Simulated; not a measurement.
# SnSe: Seebeck coefficient of holes by PBEsol, PBE and LDA

SnSe, orthorhombic, space group Pnma (No. 62), with a = 11.420 Å, b = 4.190 Å and c = 4.460 Å. The same cell, computed in the unnamed code with PBEsol, PBE and LDA; rigid bands, constant relaxation time.

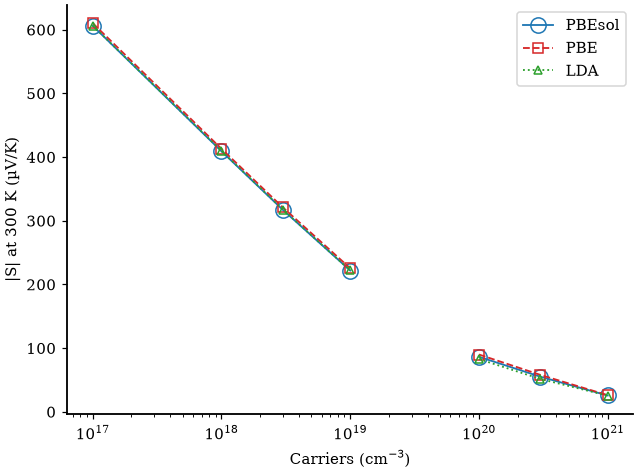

| functional | gap (eV) | |S| at 10²⁰ cm⁻³ (µV/K) |
| --- | --- | --- |
| PBEsol | 0.47 | 86 |
| PBE | 0.53 | 90 |
| LDA | 0.46 | 83 |

At 10²⁰ cm⁻³ the functionals agree on |S| of holes to within 8 µV/K. Points that the mesh of k-points doesn't resolve are missing. The bands have no spin–orbit coupling, which in a crystal with Sn shifts and splits the band edges somewhat.

Wall times in the study that this comes from, which may hold more runs than are used here (SnSe, 8 atoms), all on 4 threads of Arm Neoverse V2, shared host:

| program | run | level | k-mesh | cutoff | dense mesh | runs | wall time |
| --- | --- | --- | --- | --- | --- | --- | --- |
| unnamed code | SCF | PBEsol | 2×4×4 | 420 eV | – | 1 | 3.6 s |
| unnamed code | relaxation of atoms | PBEsol | 4×6×6 | 420 eV | – | 1 | 64 s |
| unnamed code | SCF, dense-mesh levels and bands, from a saved state | PBEsol | 4×6×6 | 420 eV | 6×12×12 | 1 | 46 s |
| unnamed code | SCF and states at listed k-points, from a saved state | PBEsol | 4×6×6 | 420 eV | – | 3 | 24 to 50 s each |
| unnamed code | SCF | PBE, spin-orbit | 4×6×6 | 420 eV | – | 1 | 1.8 min |
| unnamed code | SCF, dense-mesh levels and bands, from a saved state | PBE, spin-orbit | 4×6×6 | 420 eV | 4×10×10 | 1 | 9.8 min |
| unnamed code | SCF and states at listed k-points, from a saved state | PBE, spin-orbit | 4×6×6 | 420 eV | – | 3 | 4.9 to 14 min each |
| BoltzTraP2 | BoltzTraP2 interpolation and integration | PBE, spin-orbit | – | – | 4×10×10 | 1 | 3 s |
| unnamed code | SCF | PBE | 4×6×6 | 420 eV | – | 1 | 12 s |
| unnamed code | SCF, dense-mesh levels and bands, from a saved state | PBE | 4×6×6 | 420 eV | 6×12×12 | 1 | 52 s |
| unnamed code | SCF and states at listed k-points, from a saved state | PBE | 4×6×6 | 420 eV | – | 3 | 27 to 57 s each |
| unnamed code | SCF | LDA | 4×6×6 | 420 eV | – | 1 | 12 s |
| unnamed code | SCF, dense-mesh levels and bands, from a saved state | LDA | 4×6×6 | 420 eV | 6×12×12 | 1 | 51 s |
| unnamed code | SCF and states at listed k-points, from a saved state | LDA | 4×6×6 | 420 eV | – | 3 | 24 to 52 s each |

Each time is that of one step. Some steps read the files of earlier runs, which need not all be listed here.
